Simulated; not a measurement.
# Band gap of PtSe2 (layers cut from the bulk crystal) from density functionals to GW, part 2 of 2

Aim: the gap of PtSe2 (layers cut from the bulk crystal) at several levels of theory on one structure, with the time that each takes.

Density functionals, hybrids and G0W0, plane waves, PAW. Known limits of the many-body steps: finite bands, screening cutoff and k mesh; no spin-orbit coupling in G0W0; no spin polarisation; screening cutoff under 40 eV in some runs.

So far. Step 3 (PBE+SOC on the 6×6×1 mesh): Over mesh and listed points the gap is 1.209 eV, from k = Γ to k = (0.250, 0.000, 0.000). The least direct gap found is 1.432 eV, at k = (0.200, 0.000, 0.000). On the 6×6×1 mesh alone the same run gives 1.448 eV, so that mesh misses an edge of PBE+SOC: 1.448 − 1.209 = +0.239 eV. PBE+SOC against PBE: 1.209 − 1.385 = −0.176 eV. Mesh, set of files and cutoff are the same, but the valence top lies at another k point, so this need not be the shift of one pair of states.

**5. G0W0@PBE, 6×6×1 mesh, 451 empty bands, screening to 70 eV**

G0W0 replaces the xc potential by a self-energy built once from the orbitals of the start. Levels are corrected in the window of bands that the input names, at points of the mesh.

This step: G0W0 on PBE, plane waves, PAW.

File input.yaml:

```yaml
crystal:
  lattice:
    - [3.7096730211, 0.0, 0.0]
    - [-1.8548365106, 3.212671076, 0.0]
    - [0.0, 0.0, 28.5]
  atoms:
    - { symbol: Se, position: [0.6666666667, 0.3333333333, 0.4536101987] }
    - { symbol: Pt, position: [0.0, 0.0, 0.5] }
    - { symbol: Se, position: [0.3333333333, 0.6666666667, 0.5463898013] }
  periodic: [true, true, false]
kpoints:
  mp_grid: { grid: [6, 6, 1] }
hamiltonian:
  xc: pbe
scf:
  occupations: { method: fixed }
  convergence: { dr2_threshold: 1.0e-10 }
gw:
  n_empty_bands: 451
  ecut_chi: 70.0
  qp_bands: [v2, c2]
  qp_kpoints: band_edges
  screening: { model: contour_deformation }
```

On the command line:

```console
$ dft run input.yaml --threads 3 --pin off --max-ram 92160MiB --backend cuda --events-out ev --progress --plain --runs-dir out --devices 1 --max-vram 13GiB
```

Numbers of over 12 decimals in the logs are rounded to 6 here.

The log of the run:

```text
GPUs: using 1 of 1 available (devices: 1).
[...]
GPU FFT provider: cuFFT
GPU libraries: cuBLAS 13.8.2, cuFFT 12.4.0, cuSOLVER 12.3.4
Crystal: 3 atoms, lattice volume = 339.662 Å³
Basis set: ecut = 420 eV, 6671 PW (Γ)
Bands: 30, of which v1, the nominal top of the filled ones, is band 25 counted from 1 (24 counted from 0)
Symmetry: 12 space group operations
[...]
k-points: 7 of 36
[...]
1    27     -3.0202   -16.3351    -3.0097   -19.9201  0.6897    -2.4181    -2.4449  root
[...]
6    24     -6.6466   -25.2057     3.4472   -21.4392  0.6878    -6.9713    -6.9659  root
     6    25     -6.6466   -25.2057     3.4472   -21.4392  0.6878    -6.9713    -6.9659  root
     6    26     -3.8840   -15.8173    -2.8777   -19.2469  0.7094    -3.3184    -3.3321  root
     6    27     -3.8840   -15.8173    -2.8777   -19.2469  0.7094    -3.3184    -3.3321  root
[key lines of the parts left out:]
SCF converged after 9 iterations
Free energy (F): -23462.350236 eV
Fermi energy:    -5.668929 eV
```

Elapsed: 23 s, on 1 × NVIDIA H100 80GB HBM3 (shared by 6 runs) with 3 threads of AMD EPYC 7R13 (Zen 3), shared host; peak memory 1.8 GiB.

Numbers from this step:

| Item | Value |
| --- | --- |
| bands summed | 476 |
| plane waves in the screening matrix | 477 |
| G0W0 gap over the corrected points | 2.470 eV |
| k of the valence top | 0, 0, 0 |
| k of the conduction bottom | 0, 0.1667, 0 |
| starting gap on the mesh | 1.641 eV |
| Z at the valence top | 0.7122 |
| Z at the conduction bottom | 0.7203 |
| least direct G0W0 gap over the corrected points | 2.541 eV |

Over 6 of 7 irreducible mesh points the G0W0 gap is 2.470 eV, from k = Γ to k = (0.000, 0.167, 0.000). The PBE gap of this run on the mesh is 1.641 eV. The two states that bound the G0W0 gap lie that far apart at the start, so the correction of the gap is 2.470 − 1.641 = +0.829 eV.

**6. All levels together**

Each gap is the least one over the points named; times are wall times on shared hosts, not benchmarks. A G0W0 time includes the run's own self-consistent start. Runs with listed points see these and the mesh alone, so an edge that moves elsewhere is missed. Rows marked * are further runs, not shown as steps, whose inputs differ from the G0W0 step on the same start in the columns given; solver thresholds can differ too.

```tsv
level	mesh	files, cutoff	bands summed, screening	points	gap (eV)	valence top	conduction bottom	least direct gap (eV)	time
PBE	6×6×1	soft_2 PAW, 420 eV	-	mesh and path	1.385	(0.033, 0.033, 0.000)	(0.250, 0.000, 0.000)	1.579	8.6 s
PBE+SOC	6×6×1	soft_2 PAW, 420 eV	-	mesh and listed points	1.209	Γ	(0.250, 0.000, 0.000)	1.432	7.8 s
HSE06	6×6×1	soft_2 PAW, 420 eV	-	mesh and listed points	1.949	Γ	(0.250, 0.000, 0.000)	2.243	20 s
G0W0@PBE*	6×6×1	soft_2 PAW, 420 eV	205, 38 eV	6 of 7 irreducible mesh points	2.390	Γ	(0.000, 0.167, 0.000)	2.473	14 s
G0W0@PBE	6×6×1	soft_2 PAW, 420 eV	476, 70 eV	6 of 7 irreducible mesh points	2.470	Γ	(0.000, 0.167, 0.000)	2.541	23 s
```

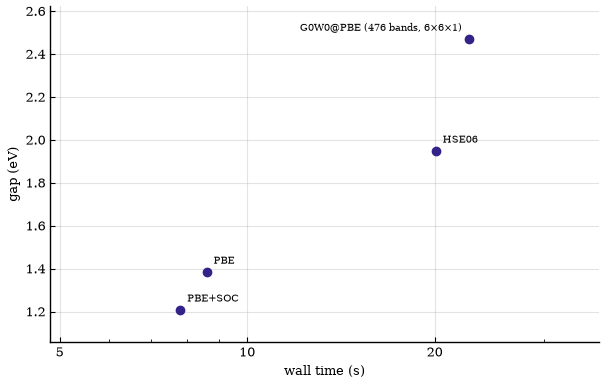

Gap against wall time for the runs shown as steps.

**7. Results**

```yaml
pbe_over_mesh_and_path: 1.385 eV
pbe_soc_over_mesh_and_listed_points: 1.209 eV
hse06_over_mesh_and_listed_points: 1.949 eV
g0w0_pbe_476_bands_6x6x1_over_6_of_7_irreducible_mesh_points: 2.470 eV
known_limits: finite bands, screening cutoff and k mesh; no spin-orbit coupling in G0W0; no spin polarisation; screening cutoff under 40 eV in some runs
```

The rows run from 1.209 eV (PBE+SOC) to 2.470 eV (G0W0@PBE (476 bands, 6×6×1)). They differ in bands and screening cutoff of G0W0 and the points over which the gap was sought as well as in level, so only pairs that share these are like for like. G0W0@PBE (476 bands, 6×6×1) moves the gap of its own start on the mesh by 2.470 − 1.641 = +0.829 eV, between the same two levels. Over mesh and path, PBE puts the valence top at k = (0.033, 0.033, 0.000) and conduction bottom at k = (0.250, 0.000, 0.000), where no G0W0 correction was computed. The G0W0 gap over the whole zone is therefore not known from this run; at its settings it can only be equal to or under the 2.470 eV found, and no correction is carried over from another point. For the start itself the gap is 1.385 eV over mesh and path and 1.641 eV on the mesh of the G0W0 run. What spin-orbit coupling does to the G0W0 levels was not computed, so no sum with the G0W0 gap is formed. For G0W0@PBE: from 205 bands and 38 eV to 476 bands and 70 eV the gap moves by 2.470 − 2.390 = +0.080 eV; bands and screening cutoff rise together, so their parts are not told apart. Two runs can't test a law of convergence, so the limit is not known. The G0W0 runs are scalar-relativistic. The runs have no spin polarisation, and the cell holds Pt; whether a magnetic state lies lower is not shown here. Where d states form a band edge, one-shot GW is known to depend on its start; the orbital character of the edges was not analysed here. No pair of G0W0 runs that differ in the mesh alone is shown (6×6×1 is a supercell whose nearest images lie 22 Å apart), so the error from the mesh is not known here. G0W0 is shown with one set of atomic data (soft_2 PAW), so the error from the files is not known here. A screening cutoff under 40 eV is crude: G0W0@PBE with 205 bands at 38 eV.

[Paths, hosts, dates, memory and timing lines, banners, echoed tables and standing remarks are left out of the program output.]

[Logs are printed without paths, hosts, clocks, repeated set-up lines and the standing remarks that a program may print on its own settings, such as how far it seeks lower states.]

[Runs of the session that timed out or met a known fault of the program may be left out.]

[Cells called generated may have been cut or substituted from an entry of the Crystallography Open Database or the Materials Project.]

[Hosts, paths, dates, database ids (printed as entryN), source tags and the programs' standing remarks are cut or masked in the printed files.]
